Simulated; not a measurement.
# Sn2PI: one candidate of a structure search, part 3 of 4

The task: take a trial cell of Sn2PI to zero force and stress.

DFT PBE, scalar-relativistic, plane waves, PAW. Earlier steps stand in the parts before.

## 4. Full relaxation

The end of the coarse run is the new start.

input.yaml

```yaml
crystal:
  lattice:
    - [3.9798223054, -3.065e-07, 0.0]
    - [-1.9899108873, 3.4466273723, 0.0]
    - [0.0, 0.0, 34.3219488]
  atoms:
    - { symbol: Sn, position: [0.0, 0.0, 0.2535838956] }
    - { symbol: Sn, position: [0.0, 0.0, 0.3473561264] }
    - { symbol: P, position: [0.6666666667, 0.3333333333, 0.3805968107] }
    - { symbol: I, position: [0.6666666667, 0.3333333333, 0.1896283605] }
  periodic: [true, true, false]
basis:
  ecutwfc: 420
kpoints:
  mp_grid: { grid: [12, 12, 1] }
hamiltonian:
  xc: pbe
scf:
  occupations: { method: gaussian, width: 0.1 }
output:
  forces: true
  stress: true
  eigenvalues: true
relax:
  adjacent_minimum: "off"
  f_tol: 0.01
  max_steps: 80
  cell: { stress_2d_tol: 0.02 }
```

Run with:

```bash
dft run input.yaml --threads 1 --pin off --max-ram 2560MiB --backend cpu --events-out ev --progress --plain --runs-dir out
```

The program printed:

```text
Warning: crystal.periodic: the lattice vector that does not repeat stood 0.000° off the slab's normal, 34.322 Å along it as the deck builds it. The run solves the slab on a vector along the normal, 36.909 Å long, with every atom where it was (on the deck's vector they left 27.77 Å outside them, and the widest stretch free of ions among them is 3.22 Å). A fractional position that the run reports is one of the run's cell, which starts as this one, and not of the deck's: it goes into a deck with that cell's vectors. The slab on that cell runs as it stands in a deck that lists each atom with its symbol and moment, types crystal.periodic and leaves out crystal.checkpoint, crystal.saddle_side, crystal.structure_sha256, crystal.space_group, crystal.setting, crystal.reduce_to_primitive, crystal.supercell, crystal.defects and each atom's wyckoff. Where those keys changed the vectors of the plane, lay the indices of each lattice_plane and lattice_line anew on these rows. Along the normal they count this vector already. An outside_sphere can name other atoms there (type this run's as sites). In the order of the run's atom list the slab is: crystal.lattice: [[3.9798223054, -3.065e-7, 0.0], [-1.9899108873, 3.4466273723, 0.0], [-0.0, -0.0, 36.9088187403595]]; position: [0.0, 0.0, 0.23581067556005372]; position: [0.0, 0.0, 0.32301058642742697]; position: [0.6666666666999999, 0.33333333330000003, 0.3539214934561045]; position: [0.6666666666999999, 0.33333333330000003, 0.17633766406596055];
Warning: RAYON_NUM_THREADS=1 ignored (pool sized by the plan → 1); use --threads N
crystal.periodic: the lattice vector that does not repeat stood 0.000° off the slab's normal, 34.322 Å along it as the deck builds it. The run solves the slab on a vector along the normal, 36.909 Å long, with every atom where it was (on the deck's vector they left 27.77 Å outside them, and the widest stretch free of ions among them is 3.22 Å). A fractional position that the run reports is one of the run's cell, which starts as this one, and not of the deck's: it goes into a deck with that cell's vectors. The slab on that cell runs as it stands in a deck that lists each atom with its symbol and moment, types crystal.periodic and leaves out crystal.checkpoint, crystal.saddle_side, crystal.structure_sha256, crystal.space_group, crystal.setting, crystal.reduce_to_primitive, crystal.supercell, crystal.defects and each atom's wyckoff. Where those keys changed the vectors of the plane, lay the indices of each lattice_plane and lattice_line anew on these rows. Along the normal they count this vector already. An outside_sphere can name other atoms there (type this run's as sites). In the order of the run's atom list the slab is: crystal.lattice: [[3.9798223054, -3.065e-7, 0.0], [-1.9899108873, 3.4466273723, 0.0], [-0.0, -0.0, 36.9088187403595]]; position: [0.0, 0.0, 0.23581067556005372]; position: [0.0, 0.0, 0.32301058642742697]; position: [0.6666666666999999, 0.33333333330000003, 0.3539214934561045]; position: [0.6666666666999999, 0.33333333330000003, 0.17633766406596055];
Engine: dft, aarch64-unknown-linux-gnu
Pseudopotentials: kind: paw
Pseudopotential: Sn, paw, valence charge 14, recommended cutoff 420 eV (normal), Sn.paw
Pseudopotential: P, paw, valence charge 5, recommended cutoff 420 eV (normal), P.paw
Pseudopotential: I, paw, valence charge 17, recommended cutoff 420 eV (normal), I.paw
Functional definition: PBE
  parameter kappa = 0.804
  parameter beta = 0.06672455060314922
  exchange = pbe_x(kappa = kappa, mu = beta*pi^2/3)
  correlation = pbe_c(beta = beta)
Crystal: 4 atoms, lattice volume = 506.277 Å³
Basis set: ecut = 420 eV, 9987 PW (Γ), exchange–correlation on 54×54×500 points (8 copies of the dense FFT grid, shifted against one another)
Bands: 30, of which v1, the nominal top of the filled ones, is band 25 counted from 1 (24 counted from 0)
Symmetry: 6 space group operations
Space group: P3m1 (ITA 156), of the structure as read, at distance tolerance 8.0e-5 Å
k-points: 19 of 144 (time reversal used)
Non-local potential: Sn, projectors of the file, l = 0: 2, l = 1: 2, l = 2: 2, l = 3: 2
Non-local potential: P, projectors of the file, l = 0: 2, l = 1: 2, l = 2: 2
Non-local potential: I, projectors of the file, l = 0: 2, l = 1: 2, l = 2: 2, l = 3: 2
PAW form: soft (Blöchl's): semilocal exchange-correlation on the pseudo side does not see the compensation charge
PAW one-centre angular grid: Sn, 590 points (default); XC on 64 Gauss nodes
PAW one-centre angular grid: P, 110 points (default); XC on 64 Gauss nodes
PAW one-centre angular grid: I, 590 points (default); XC on 64 Gauss nodes
Initial density: superposition of atomic densities (neutral atoms: chi_scale 0, normalization atom), corrected by the library's trained network
Initial wavefunctions: pseudopotential atomic-orbital guess
Functional: x = pbe(κ = 0.804, μ = 0.2195149727645171), c = pbe(β = 0.06672455060314922)
SCF iter   1: F=—  HF=-20316.444025 eV  |F-HF|=—  |Δ(HF+E_count)|=         —  Δρ=1.81e-3  dr2=9.96e-2  ethr=1.77e-3  ⟨swp⟩=14.9  Hψ=4107  notcnv=0
preconditioner: auto → LDOS  [metal: Δε(μ)=0.051 eV  Ē_g=7.453 eV  σ=0.100 eV  W_gap=0.28  n_scr=50 (ndim 8)  ℏωp=7.4 eV  f_vac=0.716  D(μ)=3.51/eV (n_scr^D=12)  β→1.0]
SCF iter   2: F=—  HF=-20316.437723 eV  |F-HF|=—  |Δ(HF+E_count)|=   6.30e-3  Δρ=7.99e-4  dr2=2.16e-2  ethr=1.99e-4  ⟨swp⟩=2.4  Hψ=936  notcnv=0  defer=7
SCF iter   3: F=—  HF=-20316.436680 eV  |F-HF|=—  |Δ(HF+E_count)|=   1.04e-3  Δρ=6.58e-4  dr2=5.68e-3  ethr=4.32e-5  ⟨swp⟩=2.2  Hψ=919  notcnv=0  defer=7
SCF iter   4: F=—  HF=-20316.435261 eV  |F-HF|=—  |Δ(HF+E_count)|=   1.42e-3  Δρ=1.79e-4  dr2=8.63e-4  ethr=1.14e-5  ⟨swp⟩=2.9  Hψ=965  notcnv=0  defer=7
SCF iter   5: F=—  HF=-20316.435218 eV  |F-HF|=—  |Δ(HF+E_count)|=   4.32e-5  Δρ=1.02e-4  dr2=2.26e-4  ethr=1.73e-6  ⟨swp⟩=2.3  Hψ=881  notcnv=0  defer=7
SCF iter   6: F=—  HF=-20316.435191 eV  |F-HF|=—  |Δ(HF+E_count)|=   2.74e-5  Δρ=3.00e-5  dr2=3.83e-5  ethr=4.52e-7  ⟨swp⟩=2.3  Hψ=955  notcnv=0  defer=7
SCF iter   7: F=—  HF=-20316.435172 eV  |F-HF|=—  |Δ(HF+E_count)|=   1.87e-5  Δρ=9.46e-6  dr2=2.24e-6  ethr=7.66e-8  ⟨swp⟩=2.5  Hψ=913  notcnv=0  defer=6
SCF iter   8: F=—  HF=-20316.435173 eV  |F-HF|=—  |Δ(HF+E_count)|=   4.81e-7  Δρ=3.80e-6  dr2=3.66e-7  ethr=4.48e-9  ⟨swp⟩=2.5  Hψ=959  notcnv=0  defer=6
SCF iter   9: F=-20316.435173 eV  HF=-20316.435173 eV  |F-HF|=6.17e-9  |Δ(HF+E_count)|=   3.07e-7  Δρ=1.54e-6  dr2=5.04e-8  ethr=2.00e-10  ⟨swp⟩=14.2  Hψ=3158  notcnv=0
SCF 1 converged in 9 iterations: F = -20316.435173 eV  dr2 = 5.04e-8
relax step   1: F+E_penalty+E_count = -20316.43517293 eV  Δ(F+E_penalty+E_count) = +0.000e0 eV  max|allowed force component| = 5.895e-2 eV/Å  Δτ_max = 0.0000 Å  P = -0.157 N/m  Ω = 506.277 Å³  fix = [c, alpha, beta]  reactions: c -0.000 N/m  (9 SCF iters, dr2 threshold 1.00e-7 eV, accepted)
Crystal: 4 atoms, lattice volume = 504.335 Å³
Initial density: handed on by an earlier stage of this run
Initial wavefunctions: those handed on with the density
iter 1 solved again at ethr=8.20e-6 eV; its pass at ethr=3.10e-3 eV (dr2=4.10e-3 eV) is discarded
SCF iter   1: F=—  HF=-20316.436191 eV  |F-HF|=—  |Δ(HF+E_count)|=         —  Δρ=2.04e-4  dr2=4.10e-3  ethr=8.20e-6  ⟨swp⟩=2.1  Hψ=3492  notcnv=0
preconditioner: auto → LDOS  [metal: Δε(μ)=0.068 eV  Ē_g=7.477 eV  σ=0.100 eV  W_gap=0.36  n_scr=38 (ndim 8)  ℏωp=7.4 eV  f_vac=0.716  D(μ)=3.74/eV (n_scr^D=12)  β→1.0]
SCF iter   2: F=—  HF=-20316.435993 eV  |F-HF|=—  |Δ(HF+E_count)|=   1.98e-4  Δρ=1.04e-4  dr2=8.46e-4  ethr=8.20e-6  ⟨swp⟩=1.0  Hψ=570  notcnv=0
SCF iter   3: F=—  HF=-20316.435952 eV  |F-HF|=—  |Δ(HF+E_count)|=   4.09e-5  Δρ=9.47e-5  dr2=1.73e-4  ethr=1.69e-6  ⟨swp⟩=1.9  Hψ=750  notcnv=0
SCF iter   4: F=—  HF=-20316.435908 eV  |F-HF|=—  |Δ(HF+E_count)|=   4.45e-5  Δρ=2.90e-5  dr2=1.42e-5  ethr=3.46e-7  ⟨swp⟩=2.0  Hψ=1000  notcnv=0
SCF iter   5: F=—  HF=-20316.435907 eV  |F-HF|=—  |Δ(HF+E_count)|=   1.01e-6  Δρ=1.21e-5  dr2=5.02e-6  ethr=2.83e-8  ⟨swp⟩=2.9  Hψ=1081  notcnv=0
SCF iter   6: F=—  HF=-20316.435907 eV  |F-HF|=—  |Δ(HF+E_count)|=   2.33e-7  Δρ=8.29e-6  dr2=7.36e-7  ethr=1.00e-8  ⟨swp⟩=2.1  Hψ=949  notcnv=0
SCF iter   7: F=-20316.435907 eV  HF=-20316.435907 eV  |F-HF|=6.86e-9  |Δ(HF+E_count)|=   8.09e-8  Δρ=1.95e-6  dr2=6.57e-8  ethr=4.34e-10  ⟨swp⟩=12.3  Hψ=3240  notcnv=0
SCF 2 converged in 7 iterations: F = -20316.435907 eV  dr2 = 6.57e-8
relax step   2: F+E_penalty+E_count = -20316.43590653 eV  Δ(F+E_penalty+E_count) = -7.336e-4 eV  max|allowed force component| = 2.403e-2 eV/Å  Δτ_max = 0.0106 Å  P = -0.098 N/m  Ω = 504.335 Å³  energy of the carried Pulay correction = +7.875e-5 eV  fix = [c, alpha, beta]  reactions: c -0.000 N/m  (7 SCF iters, dr2 threshold 2.17e-7 eV, accepted)
Crystal: 4 atoms, lattice volume = 503.748 Å³
iter 1 solved again at ethr=2.80e-7 eV; its pass at ethr=3.10e-3 eV (dr2=1.40e-4 eV) is discarded
SCF iter   1: F=—  HF=-20316.436056 eV  |F-HF|=—  |Δ(HF+E_count)|=         —  Δρ=8.04e-5  dr2=1.49e-4  ethr=2.80e-7  ⟨swp⟩=4.3  Hψ=4103  notcnv=0
preconditioner: auto → LDOS  [metal: Δε(μ)=0.071 eV  Ē_g=7.480 eV  σ=0.100 eV  W_gap=0.38  n_scr=38 (ndim 8)  ℏωp=7.4 eV  f_vac=0.716  D(μ)=3.76/eV (n_scr^D=12)  β→1.0]
SCF iter   2: F=—  HF=-20316.436040 eV  |F-HF|=—  |Δ(HF+E_count)|=   1.61e-5  Δρ=3.80e-5  dr2=2.29e-5  ethr=2.80e-7  ⟨swp⟩=2.1  Hψ=733  notcnv=0
SCF iter   3: F=—  HF=-20316.436024 eV  |F-HF|=—  |Δ(HF+E_count)|=   1.54e-5  Δρ=2.70e-5  dr2=1.71e-5  ethr=4.57e-8  ⟨swp⟩=2.8  Hψ=1100  notcnv=0
SCF iter   4: F=—  HF=-20316.436022 eV  |F-HF|=—  |Δ(HF+E_count)|=   1.73e-6  Δρ=9.80e-6  dr2=2.94e-6  ethr=3.42e-8  ⟨swp⟩=2.6  Hψ=1079  notcnv=0
SCF iter   5: F=—  HF=-20316.436022 eV  |F-HF|=—  |Δ(HF+E_count)|=   1.73e-7  Δρ=5.10e-6  dr2=3.83e-7  ethr=5.88e-9  ⟨swp⟩=2.5  Hψ=1067  notcnv=0
SCF iter   6: F=-20316.436022 eV  HF=-20316.436022 eV  |F-HF|=1.10e-8  |Δ(HF+E_count)|=   3.24e-9  Δρ=1.18e-6  dr2=2.09e-8  ethr=7.22e-11  ⟨swp⟩=10.3  Hψ=3587  notcnv=0
SCF 3 converged in 6 iterations: F = -20316.436022 eV  dr2 = 2.09e-8
relax step   3: F+E_penalty+E_count = -20316.43602234 eV  Δ(F+E_penalty+E_count) = -1.158e-4 eV  max|allowed force component| = 1.968e-2 eV/Å  Δτ_max = 0.0047 Å  P = -0.011 N/m  Ω = 503.748 Å³  energy of the carried Pulay correction = +1.026e-4 eV  fix = [c, alpha, beta]  reactions: c -0.000 N/m  (6 SCF iters, dr2 threshold 3.61e-8 eV, accepted)
Crystal: 4 atoms, lattice volume = 503.449 Å³
Basis set: ecut = 420 eV, 9963 PW (Γ), exchange–correlation on 54×54×500 points (8 copies of the dense FFT grid, shifted against one another)
iter 1 solved again at ethr=5.66e-7 eV; its pass at ethr=3.10e-3 eV (dr2=2.83e-4 eV) is discarded
SCF iter   1: F=—  HF=-20316.436106 eV  |F-HF|=—  |Δ(HF+E_count)|=         —  Δρ=4.20e-5  dr2=2.87e-4  ethr=5.66e-7  ⟨swp⟩=1.9  Hψ=3214  notcnv=0
preconditioner: auto → LDOS  [metal: Δε(μ)=0.071 eV  Ē_g=7.482 eV  σ=0.100 eV  W_gap=0.38  n_scr=38 (ndim 8)  ℏωp=7.4 eV  f_vac=0.716  D(μ)=3.76/eV (n_scr^D=12)  β→1.0]
SCF iter   2: F=—  HF=-20316.436096 eV  |F-HF|=—  |Δ(HF+E_count)|=   1.01e-5  Δρ=2.31e-5  dr2=3.04e-5  ethr=5.66e-7  ⟨swp⟩=1.8  Hψ=617  notcnv=0
SCF iter   3: F=—  HF=-20316.436096 eV  |F-HF|=—  |Δ(HF+E_count)|=   2.68e-7  Δρ=1.74e-5  dr2=8.24e-6  ethr=6.09e-8  ⟨swp⟩=2.3  Hψ=902  notcnv=0
SCF iter   4: F=—  HF=-20316.436074 eV  |F-HF|=—  |Δ(HF+E_count)|=   2.24e-5  Δρ=4.54e-6  dr2=1.05e-6  ethr=1.65e-8  ⟨swp⟩=2.3  Hψ=834  notcnv=0
SCF iter   5: F=—  HF=-20316.436074 eV  |F-HF|=—  |Δ(HF+E_count)|=   1.71e-8  Δρ=2.50e-6  dr2=1.67e-7  ethr=2.10e-9  ⟨swp⟩=2.1  Hψ=754  notcnv=0
SCF iter   6: F=—  HF=-20316.436074 eV  |F-HF|=—  |Δ(HF+E_count)|=   1.05e-8  Δρ=1.20e-6  dr2=3.66e-8  ethr=3.35e-10  ⟨swp⟩=2.3  Hψ=943  notcnv=0
SCF iter   7: F=-20316.436074 eV  HF=-20316.436074 eV  |F-HF|=4.10e-9  |Δ(HF+E_count)|=   1.96e-9  Δρ=3.73e-7  dr2=1.68e-9  ethr=4.84e-11  ⟨swp⟩=10.2  Hψ=2730  notcnv=0
SCF 4 converged in 7 iterations: F = -20316.436074 eV  dr2 = 1.68e-9
relax step   4: F+E_penalty+E_count = -20316.43607399 eV  Δ(F+E_penalty+E_count) = -5.165e-5 eV  max|allowed force component| = 1.231e-3 eV/Å  Δτ_max = 0.0026 Å  P = -0.004 N/m  Ω = 503.449 Å³  energy of the carried Pulay correction = +1.148e-4 eV  fix = [c, alpha, beta]  reactions: c -0.000 N/m  (7 SCF iters, dr2 threshold 2.42e-8 eV, accepted)
Initial wavefunctions: pseudopotential atomic-orbital guess (no wavefunctions were taken with the density)
iter 1 solved again at ethr=1.77e-6 eV; its pass at ethr=3.10e-3 eV (dr2=8.86e-4 eV) is discarded
SCF iter   1: F=—  HF=-20316.435986 eV  |F-HF|=—  |Δ(HF+E_count)|=         —  Δρ=2.65e-6  dr2=2.48e-8  ethr=1.77e-6  ⟨swp⟩=4.9  Hψ=5638  notcnv=0
eigensolver tolerance schedule: the retry pair's looser diagonalisation over-reported the residual by 35698.31 of it (diagonalisation noise at an unbounded share of the residual, at the tolerance the schedule requests for it); recorded, not acted on — ethr = c·dr2/N_el stays at c = 1.0e-1
preconditioner: auto → LDOS  [metal: Δε(μ)=0.071 eV  Ē_g=7.483 eV  σ=0.100 eV  W_gap=0.38  n_scr=38 (ndim 8)  ℏωp=7.4 eV  f_vac=0.716  D(μ)=3.76/eV (n_scr^D=12)  β→1.0]
SCF iter   2: F=—  HF=-20316.435965 eV  |F-HF|=—  |Δ(HF+E_count)|=   2.12e-5  Δρ=3.09e-6  dr2=5.95e-8  ethr=4.96e-11  ⟨swp⟩=6.2  Hψ=2313  notcnv=0
SCF iter   3: F=—  HF=-20316.435965 eV  |F-HF|=—  |Δ(HF+E_count)|=   8.50e-9  Δρ=1.17e-6  dr2=5.79e-9  ethr=4.96e-11  ⟨swp⟩=2.2  Hψ=986  notcnv=0
SCF iter   4: F=—  HF=-20316.435965 eV  |F-HF|=—  |Δ(HF+E_count)|=  1.67e-10  Δρ=5.05e-7  dr2=1.81e-9  ethr=1.16e-11  ⟨swp⟩=2.0  Hψ=875  notcnv=0
SCF iter   5: F=—  HF=-20316.435965 eV  |F-HF|=—  |Δ(HF+E_count)|=  6.84e-10  Δρ=1.05e-7  dr2=1.09e-10  ethr=3.62e-12  ⟨swp⟩=2.2  Hψ=980  notcnv=0
SCF iter   6: F=—  HF=-20316.435965 eV  |F-HF|=—  |Δ(HF+E_count)|=  2.91e-10  Δρ=4.94e-8  dr2=2.58e-11  ethr=1.00e-12  ⟨swp⟩=2.0  Hψ=840  notcnv=0
SCF iter   7: F=—  HF=-20316.435965 eV  |F-HF|=—  |Δ(HF+E_count)|=  6.18e-11  Δρ=1.54e-8  dr2=3.64e-12  ethr=1.00e-12  ⟨swp⟩=1.1  Hψ=571  notcnv=0
SCF iter   8: F=-20316.435965 eV  HF=-20316.435965 eV  |F-HF|=1.46e-11  |Δ(HF+E_count)|=  1.09e-11  Δρ=1.09e-8  dr2=7.51e-13  ethr=1.00e-12  ⟨swp⟩=11.9  Hψ=3463  notcnv=0
SCF 5 converged in 8 iterations: F = -20316.435965 eV  dr2 = 7.51e-13
relax step   5: F+E_penalty+E_count = -20316.43596490 eV  Δ(F+E_penalty+E_count) = +1.091e-4 eV  max|allowed force component| = 1.260e-3 eV/Å  Δτ_max = 0.0000 Å  P = -0.004 N/m  Ω = 503.449 Å³  fix = [c, alpha, beta]  reactions: c -0.000 N/m  stress off target by 3.91e-3 N/m on what of the cell is left free  SCF on the basis re-selected at this cell (its energy is not comparable with the rows above)  (8 SCF iters)
basis re-selected at this cell: Δ(F+E_penalty+E_count) = +1.091e-4 eV, ΔP = -0.000 N/m vs the last step (what re-selecting the basis moved, of the pressure what is left beyond the Pulay correction that the steps carried, after the strain that the cell walked since its last selection, with what the two solves' SCF thresholds leave and, on support functions, any second-order correction that the steps lacked; it is no measure of the basis error at this ecutwfc). This SCF's stress stands 3.91e-3 N/m from its target on what of the cell is left free (relax.cell.stress_2d_tol is 2.00e-2 N/m) and its largest allowed force component is 1.26e-3 eV/Å (relax.f_tol is 1.00e-2 eV/Å): within both
SCF converged after 8 iterations
Free energy (F): -20316.435965 eV
Harris-Foulkes:  -20316.435965 eV  (|F-HF|=1.46e-11)
Internal energy: -20316.417179 eV  (E = F + TS)
E sigma→0 (E₀):  -20316.426572 eV
Entropy (-TS):   -0.018786 eV (-4.697 meV/atom)
Fermi energy:    -4.976457 eV
--- Per-component energies (eV) ---
  E_band       = -1229.885675
  E_kinetic    = 627.396387
  E_local      = -109272.925618  (includes V_loc(G=0)·N_el)
  E_nonlocal   = -122.127246
  E_hartree    = 54523.081918
  E_xc         = -952.001179
  E_vxc        = -377.524054  (∫ρ·V_xc dr)
  E_paw        = -13656.008221  (= ΣΔE_a)
  E_vpaw       = -1130.868942  (= ΣTr[D̂ρ^β])
  E_aug_tail   = -0.000012  (compensation charges beyond the density's cutoff)
  E_ewald      = 48536.166793
  E_smearing   = -0.018786  (= −TS)
  E_closure    = 0.000000  (closes the sum)
  Σ components = -20316.435965   (vs F -20316.435965, Δ=0.00e0)
--- Forces (eV/Å), atoms counted from 1 ---
  atom   1  Sn     0.00000000     0.00000000     0.00063692
  atom   2  Sn    -0.00000000     0.00000000     0.00091044
  atom   3  P      0.00000000    -0.00000000    -0.00028704
  atom   4  I      0.00000000     0.00000000    -0.00126044
  max |Σ_I F_I| component: 1.14e-7 eV/Å
--- 2D stress c σ (N/m, compression-positive) ---
       -0.003909      -0.000000      -0.000000
       -0.000000      -0.003909      -0.000000
       -0.000000      -0.000000      -0.000000
  P = ½ c Tr σ = -0.0039 N/m
--- Band table (eV; the first three rows and the last of 19) ---
  k-point 0: bands = ["-50.1768", "-50.1599", "-50.1599", "-50.1128", "-50.1128", "-26.7317", "-26.7317", "-26.7231", "-26.7037", "-26.7037", "-26.2114", "-26.2114", "-26.1876", "-26.1605", "-26.1605", "-18.3051", "-16.6548", "-12.8372", "-10.0109", "-7.5774", "-6.0624", "-6.0624", "-5.7843", "-5.7843", "-4.7998", "-3.6737", "-1.8256 (-1.8256°)", "-1.8256 (-1.8256°)", "-1.6990", "-1.0658"]
  k-point 1: bands = ["-50.1768", "-50.1599", "-50.1599", "-50.1128", "-50.1127", "-26.7319", "-26.7299", "-26.7220", "-26.7047", "-26.7040", "-26.2133", "-26.2099", "-26.1857", "-26.1611", "-26.1598", "-18.2620", "-16.5811", "-12.7818", "-9.9998", "-7.5721", "-6.4678", "-6.3346", "-6.1398", "-5.9114", "-4.6763", "-3.2275", "-2.3008", "-1.8379 (-1.8379°)", "-1.5441", "-1.2084"]
  k-point 2: bands = ["-50.1766", "-50.1600", "-50.1599", "-50.1128", "-50.1124", "-26.7329", "-26.7249", "-26.7188", "-26.7075", "-26.7045", "-26.2182", "-26.2061", "-26.1810", "-26.1626", "-26.1577", "-18.1398", "-16.3636", "-12.6249", "-10.0306", "-7.6953", "-7.3448", "-6.9832", "-6.3394", "-6.2144", "-4.5971", "-3.4194", "-2.6327", "-1.9590", "-1.6999", "-0.7290"]
  k-point 18: bands = ["-50.1759", "-50.1602", "-50.1602", "-50.1119", "-50.1118", "-26.7206", "-26.7165", "-26.7136", "-26.7124", "-26.7065", "-26.2293", "-26.2023", "-26.1615", "-26.1567", "-26.1555", "-17.4422", "-14.5473", "-12.3615", "-11.4234", "-8.9362", "-8.7217", "-8.2756", "-8.1521", "-6.6628", "-5.6544", "-5.2954", "-4.0945", "-2.1553", "-2.0384", "-0.0935"]
  ° read free of the cell's end (the report's vacuum.weakly_bound_levels)
--- Relaxed structure (4 steps of the walk, 4 accepted, 1 SCFs on fresh bases) ---
  F+E_penalty+E_count = -20316.43596490 eV   max|allowed force component| = 1.260e-3 eV/Å   (the final SCF, on the basis selected at the relaxed cell)
  cell:  # Å, volume = 503.4489 Å³
    - [3.9686910246988196, -3.0562156207023577e-7, -4.6656494475051274e-82]
    - [-1.9843452476733732, 3.436987399971254, -2.1425084874981983e-83]
    - [-4.32691725681286e-81, -2.727580709042141e-81, 36.9088187403595]
  atoms:
    - { symbol: Sn, position: [-7.374330196799063e-17, 3.708020014862237e-17, 0.2360226936594853] }
    - { symbol: Sn, position: [-7.411479285548041e-17, 3.698065944999309e-17, 0.3229325730332848] }
    - { symbol: P, position: [0.6666666666666667, 0.3333333333333333, 0.35396388167757814] }
    - { symbol: I, position: [0.6666666666666667, 0.3333333333333333, 0.1761612711391975] }
```

Run time: 4.8 min. Hardware: 1 thread of Arm Neoverse N1, shared host; peak memory 0.69 GiB.

The steps of the relaxation:

| step | energy from step 1 (eV/cell) | largest force component (eV/Å) | area (Å²) |
| --- | --- | --- | --- |
| 1 | 0.0000 | 0.0589 | 13.717 |
| 2 | -0.0007 | 0.0240 | 13.664 |
| 3 | -0.0008 | 0.0197 | 13.648 |
| 4 | -0.0009 | 0.0012 | 13.640 |
| 5 | -0.0008 | 0.0013 | 13.640 |

Step 1 is the start. The plane-wave basis is chosen anew at step 5, where the geometry repeats and the energy can jump. The program itself set the box along c to 36.9 Å, to cut off the images.

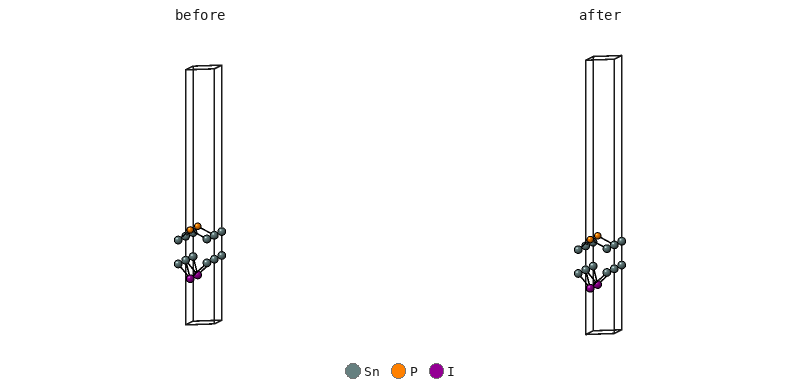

The sheet before (left) and after (right) the relaxation, at one scale.

```
                                               before          after
                                 a (Å)          3.980          3.969
                                 b (Å)          3.980          3.969
                                 γ (°)          120.0          120.0
                        area (Å²/atom)           3.43           3.41
thickness between outermost nuclei (Å)           6.55           6.56
                 shortest distance (Å)          2.565          2.562
                           layer group  p3m1 (No. 69)  p3m1 (No. 69)
```

(Continued in part 4 of 4.)
